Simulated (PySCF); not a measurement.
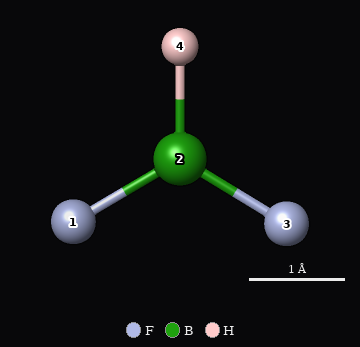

The structure as given in the input (ball-and-stick view, seen on its broad side; atoms are numbered from 1 in the order of the input).

# Single-point calculation of BHF2

The run: single-point calculation of BHF2, SMILES FBF. Method and program: BP86/6-31G*, RKS (PySCF 2.14.0).

The geometry comes from this level: PBE0-D4/def2-TZVP.

Input file (job.py):
```python
from pyscf import gto, dft

mol = gto.Mole()
mol.atom = 'start.xyz'
mol.max_memory = 1860
mol.basis = '6-31g*'
mol.verbose = 4
mol.build()

myscf = dft.RKS(mol, xc='bp86')
myscf.conv_tol = 1e-05
myscf.grids.level = 4
myscf.kernel()

e_tot = myscf.e_tot
print('Final energy', e_tot)
```

File start.xyz:
```
4
BF2H
F      1.154300     0.456900    -0.361900
B     -0.001900    -0.031000     0.025200
F     -1.095400     0.528700    -0.438900
H     -0.057000    -0.954600     0.775600
```

Command:
```bash
OMP_NUM_THREADS=1 python job.py
```

What the program printed:
```
PySCF version 2.14.0

[INPUT] num. atoms = 4
[INPUT] num. electrons = 24
[INPUT] charge = 0
[INPUT] spin (= nelec alpha-beta = 2S) = 0
[INPUT] symmetry False subgroup None
[INPUT] Mole.unit = angstrom
[INPUT] Symbol           X                Y                Z      unit          X                Y                Z       unit  Magmom
[INPUT]  1 F      1.154300000000   0.456900000000  -0.361900000000 AA    2.181310865585   0.863415866314  -0.683891884480 Bohr   0.0
[INPUT]  2 B     -0.001900000000  -0.031000000000   0.025200000000 AA   -0.003590479637  -0.058581509862   0.047621098339 Bohr   0.0
[INPUT]  3 F     -1.095400000000   0.528700000000  -0.438900000000 AA   -2.070005996849   0.999098202058  -0.829400796072 Bohr   0.0
[INPUT]  4 H     -0.057000000000  -0.954600000000   0.775600000000 AA   -0.107714389100  -1.803932558510   1.465671582213 Bohr   0.0

nuclear repulsion = 61.8885547887802
number of shells = 20
number of NR pGTOs = 85
number of NR cGTOs = 44
basis = 6-31g*
ecp = {}

******** <class 'pyscf.dft.rks.RKS'> ********
method = RKS
initial guess = minao
damping factor = 0
level_shift factor = 0
DIIS = <class 'pyscf.scf.diis.CDIIS'>
diis_start_cycle = 1
diis_space = 8
diis_damp = 0
SCF conv_tol = 1e-05
SCF conv_tol_grad = None
SCF max_cycles = 50
direct_scf = True
direct_scf_tol = 1e-13
XC library pyscf.dft.libxc version 7.0.0
    S. Lehtola, C. Steigemann, M. J.T. Oliveira, and M. A.L. Marques.,  SoftwareX 7, 1–5 (2018)
XC functionals = bp86
    A. D. Becke.,  Phys. Rev. A 38, 3098 (1988)
    J. P. Perdew.,  Phys. Rev. B 33, 8822 (1986)
radial grids:
    Treutler-Ahlrichs [JCP 102, 346 (1995); DOI:10.1063/1.469408] (M4) radial grids

becke partition: Becke, JCP 88, 2547 (1988); DOI:10.1063/1.454033
pruning grids: <function nwchem_prune>
grids dens level: 4
symmetrized grids: False
atomic radii adjust function: <function treutler_atomic_radii_adjust>
small_rho_cutoff = 0
Set gradient conv threshold to 0.00316228
Initial guess from minao.
tot grids = 101488
init E= -225.385307660835
  HOMO = -0.395461846832068  LUMO = -0.0701369716518876  gap/eV = 8.85254
cycle= 1 E= -225.160396985557  delta_E= 0.225  |g|= 0.646  |ddm|= 1.89
  HOMO = -0.239604399381695  LUMO = -0.00259769318137781  gap/eV = 6.44928
cycle= 2 E= -224.982318873258  delta_E= 0.178  |g|= 1.24  |ddm|= 1.08
  HOMO = -0.31405401583971  LUMO = -0.0201542907382617  gap/eV = 7.99742
cycle= 3 E= -225.225748328255  delta_E= -0.243  |g|= 0.0389  |ddm|= 0.74
  HOMO = -0.324837877705501  LUMO = -0.0299768320366116  gap/eV = 8.02358
cycle= 4 E= -225.226179221668  delta_E= -0.000431  |g|= 0.00939  |ddm|= 0.0476
  HOMO = -0.323682783695522  LUMO = -0.0283693007870807  gap/eV = 8.03589
cycle= 5 E= -225.226199015325  delta_E= -1.98e-05  |g|= 0.00198  |ddm|= 0.00886
  HOMO = -0.323615675530448  LUMO = -0.0285383698787864  gap/eV = 8.02946
cycle= 6 E= -225.226199885293  delta_E= -8.7e-07  |g|= 0.000302  |ddm|= 0.00225
  HOMO = -0.323644534016089  LUMO = -0.0285291487691097  gap/eV = 8.03050
```

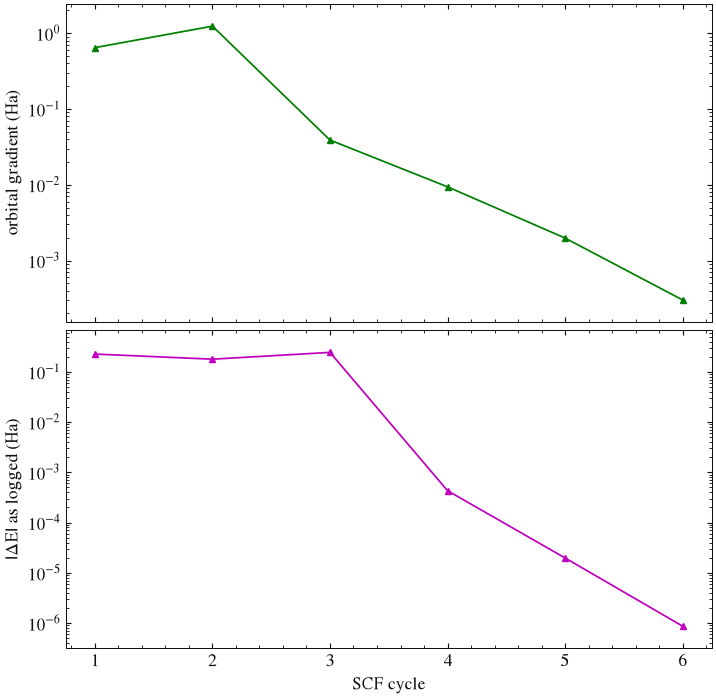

Convergence of the self-consistent field: orbital gradient and size of the energy change against the SCF cycle. The residual falls almost steadily, with no more than small rises.

```
Extra cycle  E= -225.226199850506  delta_E= 3.48e-08  |g|= 0.000557  |ddm|= 0.000476
converged SCF energy = -225.226199850506
Final energy -225.22619985050645
```

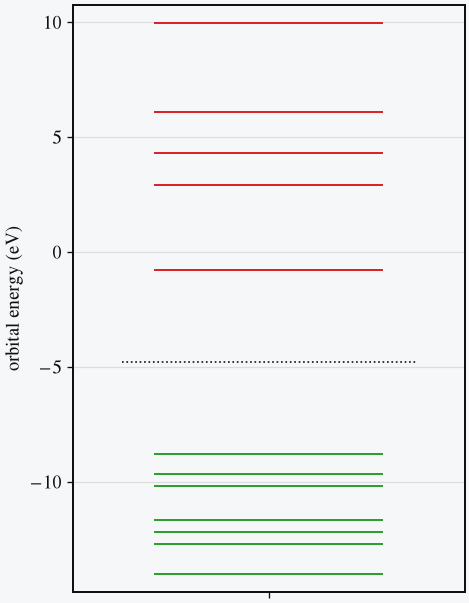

Orbital energies near the frontier; the dotted line parts filled from empty levels, and levels within 0.02 eV of each other stand side by side. Highest filled −8.81 eV, lowest empty −0.78 eV, 8.03 eV apart.

Results in brief:

```json
{"quantity": "outcome", "value": "converged"}
{"quantity": "total energy", "value": "−225.226200 hartree"}
{"quantity": "basis functions", "value": "44"}
{"quantity": "HOMO", "value": "−8.81 eV"}
{"quantity": "LUMO", "value": "−0.78 eV"}
{"quantity": "dipole moment", "value": "0.54 D"}
{"quantity": "hardware", "value": "1 thread of AMD EPYC (Zen 3), 16 GiB of memory available, shared host"}
{"quantity": "wall time", "value": "3.3 s"}
{"quantity": "peak memory", "value": "0.24 GiB"}
```
